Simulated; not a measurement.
## Run report: GePt$_{3}$, single-point calculation

GePt$_{3}$ (C2/m, 8 atoms in the cell), computed with DFT r2SCAN, scalar-relativistic, plane waves, PAW, no spin polarisation.

The structure derives from a Materials Project entry. It belongs to a series of runs on one base structure; here: the database's cell and atoms. Figures and captions count atoms from 1; the log counts them from 0 in places.

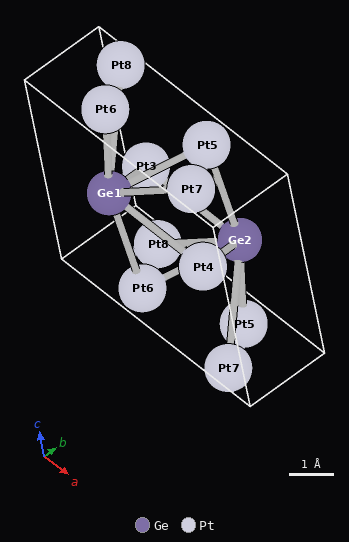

The structure (ball-and-stick view of the cell of the calculation, seen slightly off an axis; atoms are numbered from 1 in the order of the input). An atom can appear more than once, as a periodic image.

The input
```yaml
crystal:
  lattice:
    - [3.9151027335, -3.9123824958, 0.0]
    - [3.9151027335, 3.9123824958, 0.0]
    - [-3.9070935494, 0.0, 3.9954103287]
  atoms:
    - { symbol: Ge, position: [0.25128952, 0.25128952, 0.50011858] }
    - { symbol: Ge, position: [0.74871048, 0.74871048, 0.49988142] }
    - { symbol: Pt, position: [0.25079966, 0.74920034, 0.5] }
    - { symbol: Pt, position: [0.74920034, 0.25079966, 0.5] }
    - { symbol: Pt, position: [0.69280135, 0.69280135, 0.0022675] }
    - { symbol: Pt, position: [0.30719865, 0.30719865, 0.9977325] }
    - { symbol: Pt, position: [0.8084247, 0.1915753, 0.0] }
    - { symbol: Pt, position: [0.1915753, 0.8084247, 0.0] }
basis:
  ecutwfc: 500
kpoints:
  mp_grid: { grid: [8, 8, 10] }
hamiltonian:
  xc: r2scan
scf:
  occupations: { method: gaussian, width: 0.1 }
output:
  forces: true
  stress: true
  eigenvalues: true
  populations: true
```

Run on 2 threads of Oxide Virtual Turin-like (Zen 5), 32 GiB of memory available, shared host.

Launch command:
```bash
dft run input.yaml --threads 2 --pin off --max-ram 5120MiB --backend cpu --events-out ev --progress --plain --runs-dir out
```

Output
```
Engine: dft, x86_64-unknown-linux-gnu
Pseudopotentials: kind: paw
Pseudopotential: Ge, paw, valence charge 14, recommended cutoff 500 eV (meta_gga), Ge.paw
Pseudopotential: Pt, paw, valence charge 18, recommended cutoff 500 eV (meta_gga), Pt.paw
Functional definition: r2SCAN
  parameter k0 = 0.174
  parameter k1 = 0.065
  parameter a1 = 4.9479
  exchange = r2scan_x(k0 = k0, k1 = k1, a1 = a1)
  correlation = r2scan_c
Crystal: 8 atoms, lattice volume = 122.398 Å³
Basis set: ecut = 500 eV, 3107 PW (Γ), exchange–correlation on 180×180×180 points (64 copies of the dense FFT grid, shifted against one another)
Bands: 82, of which v1, the nominal top of the filled ones, is band 68 counted from 1 (67 counted from 0)
Symmetry: 4 space group operations
Space group: C2/m (ITA 12), of the structure as read, at distance tolerance 5.0e-5 Å
k-points: 186 of 640
Non-local potential: Ge, projectors of the file, l = 0: 2, l = 1: 2, l = 2: 3, l = 3: 1
Non-local potential: Pt, projectors of the file, l = 0: 3, l = 1: 2, l = 2: 2, l = 3: 1
PAW form: soft (Blöchl's): semilocal exchange-correlation on the pseudo side does not see the compensation charge
PAW frozen core: Ge, regenerated for the run's functional (the file was generated under x = pbe(κ = 0.804, μ = 0.2195149727645171), c = pbe(β = 0.06672455060314922))
PAW frozen core: Pt, regenerated for the run's functional (the file was generated under x = pbe(κ = 0.804, μ = 0.2195149727645171), c = pbe(β = 0.06672455060314922))
PAW one-centre angular grid: Ge, 590 points (default); XC on 160 Gauss nodes
PAW one-centre angular grid: Pt, 590 points (default); XC on 160 Gauss nodes
Initial density: superposition of atomic densities (neutral atoms: chi_scale 0, normalization atom), corrected by the library's trained network
Initial wavefunctions: pseudopotential atomic-orbital guess
Functional: x = r2scan, c = r2scan; τ floored in thin density (d = 2e-4 eV/Å³)
SCF iter   1: F=—  HF=-83828.988190 eV  |F-HF|=—  |Δ(HF+E_count)|=         —  Δρ=1.46e-2  dr2=2.76e-1  dr2_τ=6.42e-2  ethr=1.77e-3  ⟨swp⟩=5.9  Hψ=53690  notcnv=0  defer=64
preconditioner: auto → Kerker (q_TF=auto, 2.777 Å⁻¹)  [metal: Δε(μ)=0.022 eV  Ē_g=14.193 eV  σ=0.100 eV  W_gap=0.12  n_scr=58 (ndim 8)  ℏωp=31.5 eV  f_vac=0.000  D(μ)=1.24/eV (n_scr^D=0)]
SCF iter   2: F=—  HF=-83828.996216 eV  |F-HF|=—  |Δ(HF+E_count)|=   8.03e-3  Δρ=6.09e-3  dr2=4.57e-2  dr2_τ=5.81e-3  ethr=2.03e-4  ⟨swp⟩=2.2  Hψ=23638  notcnv=0  defer=1316
SCF iter   3: F=—  HF=-83828.997211 eV  |F-HF|=—  |Δ(HF+E_count)|=   9.94e-4  Δρ=1.92e-3  dr2=3.23e-3  dr2_τ=1.48e-4  ethr=3.36e-5  ⟨swp⟩=2.0  Hψ=19569  notcnv=0  defer=1316
SCF iter   4: F=—  HF=-83828.998682 eV  |F-HF|=—  |Δ(HF+E_count)|=   1.47e-3  Δρ=5.42e-4  dr2=3.44e-4  dr2_τ=3.39e-5  ethr=2.37e-6  ⟨swp⟩=2.0  Hψ=20877  notcnv=0  defer=1316
SCF iter   5: F=—  HF=-83828.998699 eV  |F-HF|=—  |Δ(HF+E_count)|=   1.76e-5  Δρ=2.79e-4  dr2=8.31e-5  dr2_τ=2.90e-6  ethr=2.53e-7  ⟨swp⟩=2.0  Hψ=21149  notcnv=0  defer=1316
SCF iter   6: F=—  HF=-83828.999056 eV  |F-HF|=—  |Δ(HF+E_count)|=   3.56e-4  Δρ=9.58e-5  dr2=1.03e-5  dr2_τ=1.67e-6  ethr=6.11e-8  ⟨swp⟩=2.0  Hψ=22011  notcnv=0  defer=1316
SCF iter   7: F=—  HF=-83828.999056 eV  |F-HF|=—  |Δ(HF+E_count)|=   1.63e-7  Δρ=3.24e-5  dr2=1.30e-6  dr2_τ=2.50e-7  ethr=7.58e-9  ⟨swp⟩=2.0  Hψ=22011  notcnv=0  defer=1316
SCF iter   8: F=—  HF=-83828.999056 eV  |F-HF|=—  |Δ(HF+E_count)|=   3.34e-7  Δρ=1.47e-5  dr2=3.75e-7  dr2_τ=3.38e-8  ethr=9.52e-10  ⟨swp⟩=2.0  Hψ=22011  notcnv=0  defer=1316
SCF iter   9: F=-83828.999056 eV  HF=-83828.999056 eV  |F-HF|=5.14e-9  |Δ(HF+E_count)|=   8.82e-8  Δρ=3.28e-6  dr2=1.81e-8  dr2_τ=9.05e-10  ethr=7.35e-11  ⟨swp⟩=6.6  Hψ=63429  notcnv=0
SCF 1 converged in 9 iterations: F = -83828.999056 eV  dr2 = 1.81e-8
  greatest PAW one-centre occupation: 1.000 electrons in one spin orbital (limit 2), on the Pt atom at site 5 (counted from 0), in its partial waves of l = 0
SCF converged after 9 iterations
Free energy (F): -83828.999056 eV
Harris-Foulkes:  -83828.999056 eV  (|F-HF|=5.14e-9)
Internal energy: -83828.992167 eV  (E = F + TS)
E sigma→0 (E₀):  -83828.995611 eV
Entropy (-TS):   -0.006889 eV (-0.861 meV/atom)
Fermi energy:    20.822307 eV
--- Per-component energies (eV) ---
  E_band       = -1136.274754
  E_kinetic    = 4058.416286
  E_local      = -13070.950287  (includes V_loc(G=0)·N_el)
  E_nonlocal   = 2055.621653
  E_hartree    = 5145.959932
  E_xc         = -1641.778134
  E_vxc        = -2166.806414  (∫ρ·V_xc dr)
  E_paw        = -60951.568916  (= ΣΔE_a)
  E_vpaw       = -2442.631781  (= ΣTr[D̂ρ^β])
  E_aug_tail   = 0.000967  (compensation charges beyond the density's cutoff)
  E_vtau       = 138.158773  (kinetic-family band-sum trace: ∫τ·v_τ [+ j·A + Jᵃ·Aᵃ] dr)
  E_ewald      = -19421.133168
  E_core_change = -3.560498  (= ΣΔE_core)
  E_smearing   = -0.006889  (= −TS)
  E_closure    = 0.000000  (closes the sum)
  Σ components = -83828.999056   (vs F -83828.999056, Δ=0.00e0)
--- Forces (eV/Å), atoms counted from 1 ---
  atom   1  Ge     0.01601881    -0.00000000     0.00307039
  atom   2  Ge    -0.01601881     0.00000000    -0.00307039
  atom   3  Pt     0.00000000    -0.01568446    -0.00000000
  atom   4  Pt    -0.00000000     0.01568446     0.00000000
  atom   5  Pt    -0.01197089     0.00000000     0.01017233
  atom   6  Pt     0.01197089    -0.00000000    -0.01017233
  atom   7  Pt     0.00000000    -0.00414487    -0.00000000
  atom   8  Pt    -0.00000000     0.00414487     0.00000000
  max |Σ_I F_I| component: 1.73e-18 eV/Å
--- Stress (GPa, compression-positive) ---
       -0.393126       0.000000      -0.002710
        0.000000      -0.338909      -0.000000
       -0.002710      -0.000000      -0.483182
  P = ⅓ Tr σ = -0.4051 GPa (-4.051 kbar)
--- Band table (eV; the first three rows and the last of 186) ---
  k-point 0: bands = ["-79.7906", "-79.7786", "-79.7786", "-79.7718", "-79.6331", "-79.6321", "-33.6152", "-33.5885", "-33.5879", "-33.5595", "-33.5303", "-33.5283", "-33.4948", "-33.4946", "-33.3584", "-33.3366", "-33.3362", "-33.2569", "-33.2567", "-33.2425", "-33.2138", "-33.2137", "-33.1941", "-33.1569", "-5.2163", "-5.2120", "-5.2116", "-5.1955", "-5.1928", "-5.1928", "-5.1876", "-5.1876", "-5.1806", "-5.1715", "7.9202", "9.9981", "13.5437", "14.4076", "14.4563", "14.4576", "14.8115", "14.9236", "14.9384", "14.9404", "15.9168", "16.0985", "16.1032", "16.5215", "16.6252", "17.0454", "17.2838", "17.2849", "17.9268", "17.9285", "17.9931", "17.9942", "18.0247", "18.0627", "18.1316", "18.1518", "18.8198", "19.0386", "19.0425", "19.3846", "19.7472", "19.9218", "20.2358", "20.9068", "20.9576", "20.9616", "21.5296", "21.5399", "22.3138", "22.5349", "24.6400", "24.9826", "24.9861", "27.0196", "27.9326", "30.0527", "30.0643", "30.3467"]
  k-point 1: bands = ["-79.7905", "-79.7786", "-79.7786", "-79.7718", "-79.6331", "-79.6322", "-33.6114", "-33.5852", "-33.5846", "-33.5596", "-33.5284", "-33.5238", "-33.4924", "-33.4922", "-33.3590", "-33.3352", "-33.3348", "-33.2609", "-33.2607", "-33.2425", "-33.2170", "-33.2169", "-33.1980", "-33.1634", "-5.2161", "-5.2120", "-5.2111", "-5.1956", "-5.1922", "-5.1921", "-5.1875", "-5.1875", "-5.1801", "-5.1718", "8.0302", "10.0180", "13.5673", "14.4091", "14.4098", "14.4829", "14.7528", "14.9362", "14.9368", "15.0466", "15.9185", "16.0839", "16.0876", "16.1695", "16.5527", "17.1210", "17.1367", "17.1370", "17.7510", "17.7546", "17.7563", "17.9158", "17.9441", "18.1476", "18.1512", "18.6818", "18.8945", "19.2267", "19.3074", "19.3095", "19.6683", "19.8764", "19.9127", "20.7333", "20.7373", "21.1842", "21.8299", "21.8397", "21.9101", "22.8363", "25.1028", "25.1077", "25.2946", "27.2992", "27.9173", "29.9326", "29.9442", "30.3477"]
  k-point 2: bands = ["-79.7902", "-79.7786", "-79.7786", "-79.7718", "-79.6331", "-79.6325", "-33.6009", "-33.5760", "-33.5753", "-33.5597", "-33.5286", "-33.5055", "-33.4865", "-33.4863", "-33.3608", "-33.3307", "-33.3303", "-33.2711", "-33.2710", "-33.2425", "-33.2266", "-33.2265", "-33.2083", "-33.1818", "-5.2158", "-5.2121", "-5.2098", "-5.1960", "-5.1906", "-5.1905", "-5.1870", "-5.1870", "-5.1788", "-5.1725", "8.3503", "10.0773", "13.5031", "14.2633", "14.2643", "14.6600", "14.7008", "14.9290", "14.9296", "15.2980", "15.5642", "15.9426", "16.0951", "16.0968", "16.4316", "17.0616", "17.0634", "17.2679", "17.3470", "17.3486", "17.4891", "17.6002", "17.7927", "18.2954", "18.2986", "18.7144", "18.8899", "19.1422", "19.3128", "19.4773", "19.7126", "19.7148", "19.8598", "20.6210", "20.6225", "21.3115", "21.9667", "22.3123", "22.3220", "23.3339", "25.5109", "25.5143", "26.6648", "27.8771", "27.9005", "29.5708", "29.5835", "30.5618"]
  k-point 185: bands = ["-79.7807", "-79.7806", "-79.7792", "-79.7786", "-79.6332", "-79.6326", "-33.5965", "-33.5694", "-33.5471", "-33.5429", "-33.4672", "-33.4648", "-33.4596", "-33.4302", "-33.4180", "-33.3543", "-33.3410", "-33.3182", "-33.2999", "-33.2989", "-33.2553", "-33.2223", "-33.2157", "-33.1730", "-5.2084", "-5.2076", "-5.2038", "-5.2009", "-5.1922", "-5.1870", "-5.1868", "-5.1851", "-5.1756", "-5.1710", "9.6521", "10.5233", "12.2583", "13.3192", "13.5528", "14.5286", "14.5632", "14.7760", "14.8282", "15.4497", "15.6918", "16.1415", "16.2485", "16.3001", "16.3931", "16.4218", "16.9802", "17.1469", "17.2091", "17.2495", "17.2784", "17.4586", "17.6250", "17.8854", "18.0491", "18.4332", "18.4947", "18.4953", "18.9867", "19.0717", "19.4630", "20.1376", "20.1423", "20.8560", "21.3691", "21.6211", "22.6689", "24.2107", "25.1715", "25.5246", "26.3317", "27.5411", "27.5526", "27.5642", "27.6304", "28.5282", "28.5926", "28.7155"]
--- Löwdin populations: 8 sites ---
  site symbol       q [e]
     0     Ge     14.1608
     1     Ge     14.1608
     2     Pt     17.8304
     3     Pt     17.8304
     4     Pt     17.7909
     5     Pt     17.7909
     6     Pt     17.7908
     7     Pt     17.7908
  spilling = 0.006281 (of n_electrons = 136.000000)
```

File populations.tsv
```
# site	symbol	l	j	q
# orbitals = lowdin
# n_electrons = 136.000000
# spilling = 0.006281
0	Ge	0_4S	-	1.496025
0	Ge	1_4P	-	2.665870
0	Ge	2_3D	-	9.998859
1	Ge	0_4S	-	1.496025
1	Ge	1_4P	-	2.665870
1	Ge	2_3D	-	9.998859
2	Pt	0_5S	-	1.980160
2	Pt	0_6S	-	0.818642
2	Pt	1_5P	-	5.994449
2	Pt	2_5D	-	9.037196
3	Pt	0_5S	-	1.980160
3	Pt	0_6S	-	0.818642
3	Pt	1_5P	-	5.994449
3	Pt	2_5D	-	9.037196
4	Pt	0_5S	-	1.976814
4	Pt	0_6S	-	0.791790
4	Pt	1_5P	-	5.992736
4	Pt	2_5D	-	9.029516
5	Pt	0_5S	-	1.976814
5	Pt	0_6S	-	0.791790
5	Pt	1_5P	-	5.992736
5	Pt	2_5D	-	9.029516
6	Pt	0_5S	-	1.976807
6	Pt	0_6S	-	0.791614
6	Pt	1_5P	-	5.992730
6	Pt	2_5D	-	9.029675
7	Pt	0_5S	-	1.976807
7	Pt	0_6S	-	0.791614
7	Pt	1_5P	-	5.992730
7	Pt	2_5D	-	9.029675
```

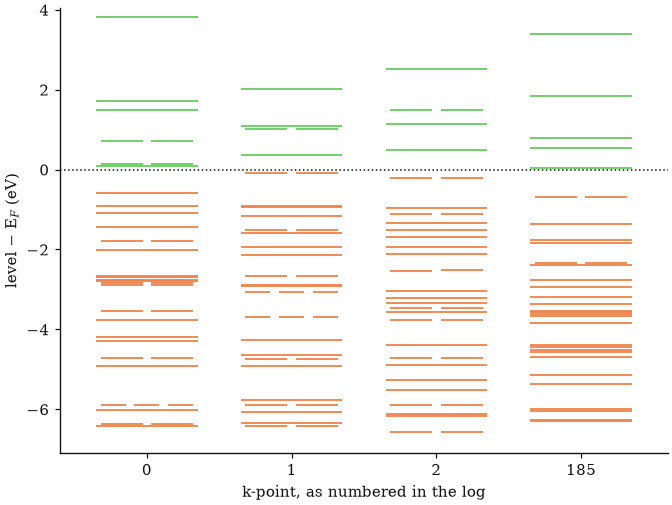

Kohn–Sham levels near the Fermi level (dotted) at the few k-points that the log prints; levels within 0.02 eV of each other stand side by side. The system is metallic on the full mesh.

Key numbers

| quantity | value |
| --- | --- |
| outcome | converged |
| space group (tolerance 0.01 Å) | C2/m (12) |
| electrons treated | 136 |
| free energy | −83828.9991 eV |
| Fermi energy | 20.822 eV |
| gap on the k-point mesh | none (metallic) |
| pressure | −0.41 GPa |
| largest force (length of the vector) | 0.016 eV/Å |
| wall time | 64 s (CPU time 2.1 min) |
| peak memory | 1.9 GiB |

Notes

Spin–orbit coupling is left out, which matters for Pt.
